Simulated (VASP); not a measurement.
## LaAsRuO: pressure against volume, fitted and tested on a withheld row

System: LaAsRuO, 2 La, 2 As, 2 Ru and 2 O in the cell, space group P4/nmm. From the study “LaAsRuO with LDA: from relaxation to properties”.

Method: LDA, no spin polarisation; plane waves and PAW (La, As, Ru_pv, O) (VASP 6.6.1). Settings shared by all rows: PAW release LDA 64, 6×6×3 k-mesh, ENCUT 520 eV, ISMEAR 0, SIGMA 0.05 eV. Spin-orbit coupling is left out, and with elements this heavy it would split and shift bands near the Fermi level. The k-sampling is coarse for a metal, so the Fermi level, pressures and the shape of the cell carry errors. Magnetism was not tested. No search among competing phases was made, and a listed structure need not be the one stable at ambient conditions. All values are for a static lattice at zero temperature.

Each row is one run; the cell is scaled evenly and the fractional positions agree within 0.0002.

The table, with one value held back:

| volume (Å³/atom) | pressure (GPa) |
| --- | --- |
| 17.046 | 7.46 |
| 17.408 | 4.69 |
| 17.771 | 2.20 |
| 18.134 | ? |
| 18.496 | -2.10 |
| 18.859 | -3.94 |
| 19.222 | -5.58 |

Q: Fit the rows given and predict the pressure at volume = 18.134 Å³/atom.

**Law.** The bulk modulus is B = −dP/d ln V, and it changes with volume, so the pressure is fitted as a parabola in u = ln(V/18.134). In symbols, P = c0 + c1 u + c2 u², with pressure in GPa.

**Fit.** Least squares on 6 rows gives c0 = -0.068568, c1 = -107.62 and c2 = 224.953.

| volume (Å³/atom) | u | computed | fit | computed − fit |
| --- | --- | --- | --- | --- |
| 17.046 | -0.061873 | 7.46 | 7.451 | 0.009 |
| 17.408 | -0.040859 | 4.69 | 4.704 | -0.014 |
| 17.771 | -0.020221 | 2.20 | 2.200 | 0.000 |
| 18.496 | 0.019766 | -2.10 | -2.108 | 0.008 |
| 18.859 | 0.039202 | -3.94 | -3.942 | 0.002 |
| 19.222 | 0.058267 | -5.58 | -5.576 | -0.004 |

At V = 18.134, where u = 0, the slope gives B = −dP/d ln V = 108 GPa. The fit crosses zero pressure at u = -6.4e-4, V = 18.12 Å³/atom.

Shape and fractional positions are held, so this modulus can lie above that of a cell free to relax.

**Prediction.** At volume = 18.134 Å³/atom, u = 0, so the law predicts -0.069 GPa. The computed value is -0.06 GPa, 0.009 above the prediction. The row lies between fitted rows, so this is an interpolation. The miss is about equal to the rms residual of the fit, 0.008.

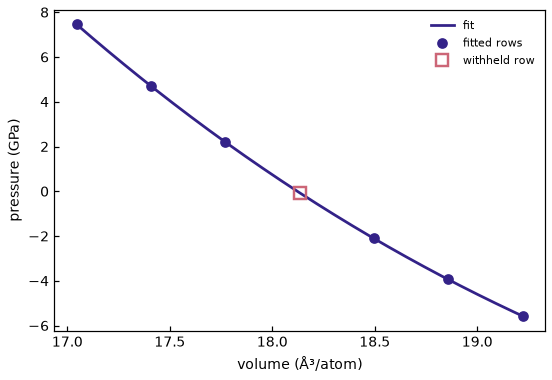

The rows, the fitted law and the withheld row.

Wall times in the study that this comes from, which may hold more runs than are used here (VASP, SCF, LDA, LaAsRuO, 8 atoms, k-mesh 6×6×3, cutoff 520 eV): 7 runs, 23 to 26 s each, on 4 MPI ranks of Intel Xeon 6975P-C (Granite Rapids), shared host.

[Hosts, paths, dates, database ids (printed as entryN), source tags and the programs' standing remarks are cut or masked in the printed files.]

[A measured line is paired with the nearest computed mode of its activity, which favours agreement.]

[In band tables of VASP the shares of atoms and orbitals are scaled to a sum of 1 inside the atoms' spheres.]
